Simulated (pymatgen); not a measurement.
# X-ray and neutron powder patterns of Cs₂MnFeC₆N₆

Cs₂MnFeC₆N₆ (space group Fm3̄m, No. 225); a = 10.071 Å (computed by DFT). Both patterns were computed from this one structure by kinematic theory, for Mo Kα₁ radiation (0.7093 Å) and neutrons of 1.1545 Å (nuclear scattering alone). The axis d doesn’t depend on the wavelength, so lines of the same planes stand at the same place.

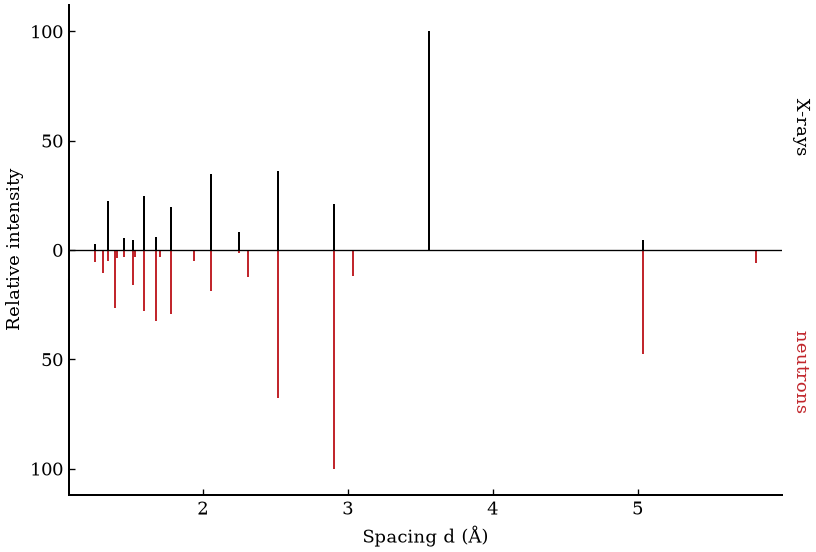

In the range that both cover, (220) (d = 3.561 Å) is the strongest line with X-rays and (222) (d = 2.907 Å) with neutrons. (222) goes from 21 % with X-rays to 100 % with neutrons. X-rays scatter from electrons, so Cs with 55 of them outweighs C with 6, and the atoms' scattering falls off towards small d. Neutrons scatter from nuclei, without such a fall-off, and with scattering lengths that have nothing to do with the number of electrons: 5.4 fm for Cs, 9.4 fm for Fe, −3.7 fm for Mn, 9.4 fm for N and 6.6 fm for C. The negative sign of Mn means a phase opposite to that of the other nuclei. The X-ray pattern was computed with B factors of 1.0 to 2.0 Å², the neutron pattern with B factors of 0.3 to 0.7 Å². Both patterns are scaled to their strongest line in the range shown; lines under about 2 % are missing. The run says nothing on whether this crystal structure is the stable one.

Run times and hardware (pymatgen, Cs2MnFeC6N6), all on 1 thread of Arm Neoverse V1, shared host:

| run | wall time |
| --- | --- |
| X-ray powder pattern | 1.7 s |
| neutron powder pattern | 1.7 s |
